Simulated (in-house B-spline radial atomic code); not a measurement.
**Pu⁵⁶⁺: excited configurations**

How much energy does it take to promote electrons of Pu⁵⁶⁺ to other shells? Each configuration is solved by itself and compared with the reference.

Method: Dirac-Hartree-Fock, average of configuration, Fermi nucleus, basis-set limit. Code: in-house B-spline radial atomic code version 1.

## Step 1: The atom as given

- element: plutonium (Z = 94)
- charge: +56
- electrons: 38
- configuration: [Kr] 4d2
- Hamiltonian: Dirac-Coulomb
- nucleus: Fermi, rms radius 5.895 fm

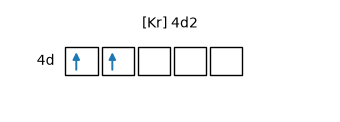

Outer shells as boxes.

The boxes draw the filling by Hund's rule, which heavy ions in jj coupling don't follow; these runs average over all states of the configuration.

Settings, as recorded:

```ini
Z = 94
electrons = 38.0
configuration = [Kr] 4d2
hamiltonian = dirac
method = hf
spin_polarised = False
nucleus = fermi
rms_radius = 5.8948
mass_number = 244
atomic_mass = 244.064204401
speed_of_light = 137.035999084
```

This reference run was done before. Its total energy is -27224.134344 hartree, and its levels are (the highest eight at most):

```tsv
orbital	occupation	energy (eV)	<r> (bohr)
3p3/2	4	-7593.65	0.1493
3d3/2	4	-7024.29	0.1287
3d5/2	6	-6817.53	0.1339
4s1/2	2	-4208.44	0.2839
4p1/2	2	-4031.67	0.2791
4p3/2	4	-3691.44	0.3048
4d3/2	0.8	-3450.83	0.2914
4d5/2	1.2	-3382.66	0.2984
```

## Step 2: [Ar] 3d9 4s2 4p6 4d2 7d1

The settings differ from step 1 so:

```diff
@@ -2,3 +2,3 @@
 electrons = 38.0
-configuration = [Kr] 4d2
+configuration = [Ar] 3d9 4s2 4p6 4d2 7d1
 hamiltonian = dirac
```

Results of the run (chosen fields of its result record, rounded):

```text
status: converged
scf [iteration, energy, orbital gradient]:
  - [1, -26839.8839433, 13.8]
  - [2, -27004.994392, 1.47]
  - [3, -27007.1693646, 0.64]
  - [4, -27007.5893941, 0.279]
  - [5, -27007.6876504, 0.0355]
  - [6, -27007.6892305, 0.000226]
  - [7, -27007.6892305, 5.28e-06]
  - [8, -27007.6892305, 7.17e-08]
energy [hartree]: {"total": -27007.6892305, "kinetic": 33994.1213438, "nuclear": -65514.3458154, "coulomb": 4858.9298903, "exact_exchange": -346.394649283}
breit [hartree]: {"gaunt": 43.46318, "retardation": -4.461665, "frequency_dependence": -1.124161}
qed [hartree]: {"self_energy": 37.2587, "uehling": -9.596713, "wichmann_kroll": 0.5237749}
total_with_corrections [hartree]: -26941.5896627
orbitals [hartree, bohr; first row names the columns]:
  - ["name", "occ", "eps", "<r>"]
  - ["1s1/2", 2.0, -4629.8413, 0.013227]
  - ["2s1/2", 2.0, -976.5283, 0.054601]
  - ["2p1/2", 2.0, -945.8849, 0.04413]
  - ["2p3/2", 4.0, -788.78918, 0.054539]
  - ["3s1/2", 2.0, -335.18651, 0.14007]
  - ["3p1/2", 2.0, -321.66066, 0.1313]
  - ["3p3/2", 4.0, -283.43338, 0.1487]
  - ["3d3/2", 3.6, -263.14906, 0.12799]
  - ["3d5/2", 5.4, -255.46038, 0.1331]
  - ["4s1/2", 2.0, -157.28373, 0.28188]
  - ["4p1/2", 2.0, -150.84332, 0.27687]
  - ["4p3/2", 4.0, -138.1033, 0.30231]
  - ["4d3/2", 0.8, -129.40065, 0.28835]
  - ["4d5/2", 1.2, -126.83344, 0.29532]
  - ["7d3/2", 0.4, -37.077904, 1.1028]
  - ["7d5/2", 0.6, -36.6977, 1.1148]
sum_r [bohr^k]: {"-1": 697.1391, "1": 6.780845, "2": 2.742486}
energy_minus_base [hartree]: 216.445114
energy_minus_base_with_corrections [hartree]: 216.155506
```

Run time: 0.67 s. Hardware: 1 thread, shared host.

energy_minus_base is the energy less that of the reference run.

## Step 3: Configuration [Ar] 3d9 4s2 4p6 4d2 5g1

The settings differ from step 2 so:

```diff
@@ -2,3 +2,3 @@
 electrons = 38.0
-configuration = [Ar] 3d9 4s2 4p6 4d2 7d1
+configuration = [Ar] 3d9 4s2 4p6 4d2 5g1
 hamiltonian = dirac
```

From the record:

```text
status: converged
scf [iteration, energy, orbital gradient]:
  - [1, -26869.6093262, 13.8]
  - [2, -27034.6356126, 1.54]
  - [3, -27037.0427031, 0.668]
  - [4, -27037.5011956, 0.289]
  - [5, -27037.6065398, 0.0378]
  - [6, -27037.6083855, 0.00022]
  - [7, -27037.6083855, 5.68e-06]
  - [8, -27037.6083855, 4.9e-08]
energy [hartree]: {"total": -27037.6083855, "kinetic": 34023.1959415, "nuclear": -65615.7828294, "coulomb": 4901.57573971, "exact_exchange": -346.597237298}
breit [hartree]: {"gaunt": 43.44417, "retardation": -4.458109, "frequency_dependence": -1.123932}
qed [hartree]: {"self_energy": 37.25758, "uehling": -9.596646, "wichmann_kroll": 0.5237711}
total_with_corrections [hartree]: -26971.5249905
orbitals [hartree, bohr; first row names the columns]:
  - ["name", "occ", "eps", "<r>"]
  - ["1s1/2", 2.0, -4628.76, 0.013227]
  - ["2s1/2", 2.0, -975.41628, 0.0546]
  - ["2p1/2", 2.0, -944.78156, 0.044129]
  - ["2p3/2", 4.0, -787.67612, 0.054537]
  - ["3s1/2", 2.0, -334.00068, 0.14005]
  - ["3p1/2", 2.0, -320.4813, 0.13129]
  - ["3p3/2", 4.0, -282.24438, 0.14868]
  - ["3d3/2", 3.6, -261.9733, 0.12797]
  - ["3d5/2", 5.4, -254.28119, 0.13309]
  - ["4s1/2", 2.0, -156.13539, 0.2821]
  - ["4p1/2", 2.0, -149.69507, 0.2771]
  - ["4p3/2", 4.0, -136.98444, 0.30266]
  - ["4d3/2", 0.8, -128.27319, 0.28879]
  - ["4d5/2", 1.2, -125.71356, 0.2958]
  - ["5g7/2", 0.44444, -66.848169, 0.4566]
  - ["5g9/2", 0.55556, -66.711741, 0.45838]
sum_r [bohr^k]: {"-1": 698.2182, "1": 6.131446, "2": 1.59078}
energy_minus_base [hartree]: 186.525959
energy_minus_base_with_corrections [hartree]: 186.220178
```

Run time: 0.84 s. Hardware: 1 thread, shared host.

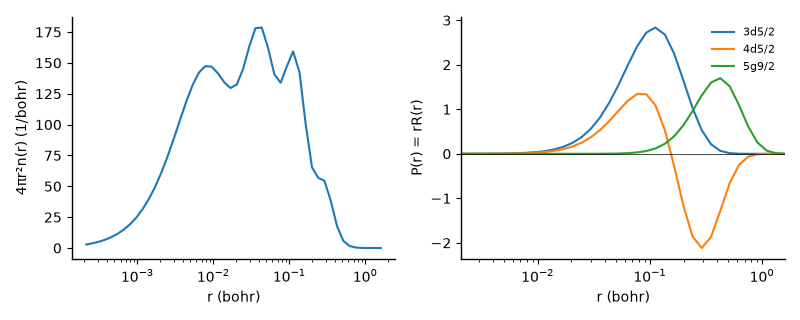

Radial density (left) and the radial functions of 3d5/2, 4d5/2, 5g9/2 (right).

On the record's full grid the radial density has clear maxima near r = 0.0079, 0.043, 0.11 bohr.

X-ray form factor of the spherical density:

```tsv
sinθ/λ (1/Å)	f (electrons)
0	38.000
0.1	37.883
0.2	37.537
0.3	36.973
0.4	36.212
0.6	34.203
0.8	31.748
1	29.095
1.4	23.970
1.8	19.790
2.5	14.923
4	8.968
6	5.336
```

## Step 4: Run with [Ar] 3d10 4s2 4p5 4d2 5d1

The settings differ from step 3 so:

```diff
@@ -2,3 +2,3 @@
 electrons = 38.0
-configuration = [Ar] 3d9 4s2 4p6 4d2 5g1
+configuration = [Ar] 3d10 4s2 4p5 4d2 5d1
 hamiltonian = dirac
```

From the record:

```text
status: converged
scf [iteration, energy, orbital gradient]:
  - [1, -26991.7562768, 15.0]
  - [2, -27156.5762623, 1.76]
  - [3, -27159.281218, 0.755]
  - [4, -27159.7886673, 0.324]
  - [5, -27159.9024175, 0.0453]
  - [6, -27159.9046889, 0.000364]
  - [7, -27159.904689, 4.26e-06]
  - [8, -27159.904689, 6.28e-08]
energy [hartree]: {"total": -27159.904689, "kinetic": 34128.4858534, "nuclear": -65924.7827521, "coulomb": 4989.25184901, "exact_exchange": -352.859639298}
breit [hartree]: {"gaunt": 43.6313, "retardation": -4.479043, "frequency_dependence": -1.114499}
qed [hartree]: {"self_energy": 37.21501, "uehling": -9.589071, "wichmann_kroll": 0.52331}
total_with_corrections [hartree]: -27093.6812345
orbitals [hartree, bohr; first row names the columns]:
  - ["name", "occ", "eps", "<r>"]
  - ["1s1/2", 2.0, -4625.2334, 0.013226]
  - ["2s1/2", 2.0, -971.74267, 0.054618]
  - ["2p1/2", 2.0, -941.07491, 0.044147]
  - ["2p3/2", 4.0, -784.02722, 0.054574]
  - ["3s1/2", 2.0, -331.84686, 0.14047]
  - ["3p1/2", 2.0, -318.21741, 0.13185]
  - ["3p3/2", 4.0, -280.27249, 0.14942]
  - ["3d3/2", 4.0, -259.43099, 0.12863]
  - ["3d5/2", 6.0, -251.82102, 0.1338]
  - ["4s1/2", 2.0, -155.28524, 0.28325]
  - ["4p1/2", 1.6667, -149.00544, 0.27826]
  - ["4p3/2", 3.3333, -136.44397, 0.30384]
  - ["4d3/2", 0.8, -127.58259, 0.28969]
  - ["4d5/2", 1.2, -125.06265, 0.29661]
  - ["5d3/2", 0.4, -76.242592, 0.5134]
  - ["5d5/2", 0.6, -75.114324, 0.52197]
sum_r [bohr^k]: {"-1": 701.5053, "1": 6.051133, "2": 1.596845}
energy_minus_base [hartree]: 64.2296555
energy_minus_base_with_corrections [hartree]: 64.0639337
```

It took 0.65 s on 1 thread, shared host.

## Step 5: [Ar] 3d10 4s2 4p5 4d2 6f1

The settings differ from step 4 so:

```diff
@@ -2,3 +2,3 @@
 electrons = 38.0
-configuration = [Ar] 3d10 4s2 4p5 4d2 5d1
+configuration = [Ar] 3d10 4s2 4p5 4d2 6f1
 hamiltonian = dirac
```

From the record:

```text
status: converged
scf [iteration, energy, orbital gradient]:
  - [1, -26962.7728286, 15.1]
  - [2, -27129.1186413, 1.77]
  - [3, -27131.8758926, 0.758]
  - [4, -27132.3931196, 0.325]
  - [5, -27132.5089695, 0.0456]
  - [6, -27132.5112955, 0.000399]
  - [7, -27132.5112956, 4.4e-06]
  - [8, -27132.5112956, 7.47e-08]
energy [hartree]: {"total": -27132.5112956, "kinetic": 34099.9053296, "nuclear": -65843.2791087, "coulomb": 4963.43013869, "exact_exchange": -352.567655224}
breit [hartree]: {"gaunt": 43.58905, "retardation": -4.471552, "frequency_dependence": -1.114432}
qed [hartree]: {"self_energy": 37.21545, "uehling": -9.589523, "wichmann_kroll": 0.5233344}
total_with_corrections [hartree]: -27066.3225127
orbitals [hartree, bohr; first row names the columns]:
  - ["name", "occ", "eps", "<r>"]
  - ["1s1/2", 2.0, -4626.1085, 0.013226]
  - ["2s1/2", 2.0, -972.56165, 0.054615]
  - ["2p1/2", 2.0, -941.91109, 0.044144]
  - ["2p3/2", 4.0, -784.84359, 0.054569]
  - ["3s1/2", 2.0, -332.52221, 0.14044]
  - ["3p1/2", 2.0, -318.90461, 0.13182]
  - ["3p3/2", 4.0, -280.93946, 0.14937]
  - ["3d3/2", 4.0, -260.12133, 0.12859]
  - ["3d5/2", 6.0, -252.50427, 0.13376]
  - ["4s1/2", 2.0, -155.84398, 0.28312]
  - ["4p1/2", 1.6667, -149.56576, 0.27812]
  - ["4p3/2", 3.3333, -136.98996, 0.30362]
  - ["4d3/2", 0.8, -128.12601, 0.29019]
  - ["4d5/2", 1.2, -125.60154, 0.29713]
  - ["6f5/2", 0.42857, -48.286474, 0.77927]
  - ["6f7/2", 0.57143, -48.081771, 0.78333]
sum_r [bohr^k]: {"-1": 700.6382, "1": 6.313275, "2": 1.986305}
energy_minus_base [hartree]: 91.6230489
energy_minus_base_with_corrections [hartree]: 91.4226556
```

Wall time 0.79 s (1 thread, shared host).

## Step 6: Run with [Kr] 4d1 7f1

The settings differ from step 5 so:

```diff
@@ -2,3 +2,3 @@
 electrons = 38.0
-configuration = [Ar] 3d10 4s2 4p5 4d2 6f1
+configuration = [Kr] 4d1 7f1
 hamiltonian = dirac
```

From the record:

```text
status: converged
scf [iteration, energy, orbital gradient]:
  - [1, -26963.5201692, 13.7]
  - [2, -27130.6666761, 1.75]
  - [3, -27133.301072, 0.755]
  - [4, -27133.8000097, 0.325]
  - [5, -27133.9133558, 0.0444]
  - [6, -27133.9154791, 0.000281]
  - [7, -27133.9154792, 4.83e-06]
  - [8, -27133.9154792, 8.5e-08]
energy [hartree]: {"total": -27133.9154792, "kinetic": 34117.5427664, "nuclear": -65846.3313114, "coulomb": 4950.40514175, "exact_exchange": -355.532075935}
breit [hartree]: {"gaunt": 43.70419, "retardation": -4.485314, "frequency_dependence": -1.123876}
qed [hartree]: {"self_energy": 37.2431, "uehling": -9.59273, "wichmann_kroll": 0.523558}
total_with_corrections [hartree]: -27067.610078
orbitals [hartree, bohr; first row names the columns]:
  - ["name", "occ", "eps", "<r>"]
  - ["1s1/2", 2.0, -4626.2296, 0.013227]
  - ["2s1/2", 2.0, -973.01285, 0.054618]
  - ["2p1/2", 2.0, -942.32851, 0.044145]
  - ["2p3/2", 4.0, -785.30322, 0.054569]
  - ["3s1/2", 2.0, -333.00637, 0.14042]
  - ["3p1/2", 2.0, -319.41209, 0.13168]
  - ["3p3/2", 4.0, -281.43126, 0.14917]
  - ["3d3/2", 4.0, -260.58282, 0.12857]
  - ["3d5/2", 6.0, -252.96254, 0.13374]
  - ["4s1/2", 2.0, -156.41672, 0.28302]
  - ["4p1/2", 2.0, -149.90497, 0.27815]
  - ["4p3/2", 4.0, -137.30468, 0.30371]
  - ["4d3/2", 0.4, -128.61592, 0.29]
  - ["4d5/2", 0.6, -126.08574, 0.29697]
  - ["7f5/2", 0.42857, -35.132589, 1.1109]
  - ["7f7/2", 0.57143, -35.004188, 1.1156]
sum_r [bohr^k]: {"-1": 700.6708, "1": 6.644743, "2": 2.69403}
energy_minus_base [hartree]: 90.2188653
energy_minus_base_with_corrections [hartree]: 90.1350903
```

It took 0.75 s on 1 thread, shared host.

## Step 7: All configurations in order

| net move | configuration | energy above the reference (eV) | with Breit, QED, recoil (eV) | largest <r> (bohr) |
| --- | --- | --- | --- | --- |
| 4p → 5d | [Ar] 3d10 4s2 4p5 4d2 5d1 | 1747.78 | 1743.27 | 0.522 |
| 4d → 7f | [Kr] 4d1 7f1 | 2454.98 | 2452.70 | 1.12 |
| 4p → 6f | [Ar] 3d10 4s2 4p5 4d2 6f1 | 2493.19 | 2487.74 | 0.783 |
| 3d → 5g | [Ar] 3d9 4s2 4p6 4d2 5g1 | 5075.63 | 5067.31 | 0.458 |
| 3d → 7d | [Ar] 3d9 4s2 4p6 4d2 7d1 | 5889.77 | 5881.89 | 1.11 |

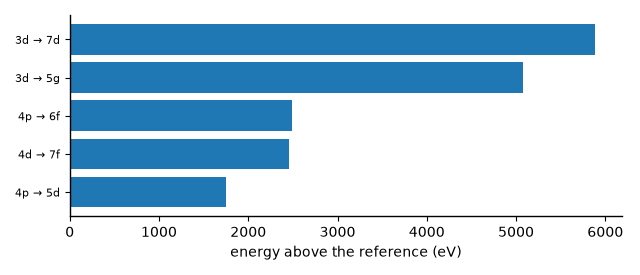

Energy of each configuration above the reference.

Quantum defects of the promoted electron, δ = n − ζ/√(−2ε) with ζ = 57 and ε its orbital energy in hartree:

| promotion | δ |
| --- | --- |
| 4p → 5d | 0.363 |
| 4d → 7f | 0.193 |
| 4p → 6f | 0.193 |
| 3d → 5g | 0.068 |
| 3d → 7d | 0.360 |

What this shows: At the bottom stands 4p → 5d (1747.78 eV), at the top 3d → 7d (5889.77 eV). 2 of them lie more than 2 % above the ionisation threshold that Koopmans' theorem gives (3382.66 eV), where such states can decay by emitting an electron. Of those tabulated, the defect is largest for 5d (0.36) and least for 5g (0.07). Two partly filled shells share a symmetry and can mix in the average, which may lower the energy, for: 4p → 5d; 3d → 5g; 3d → 7d. These are averages over configurations, without correlation, not spectroscopic levels.
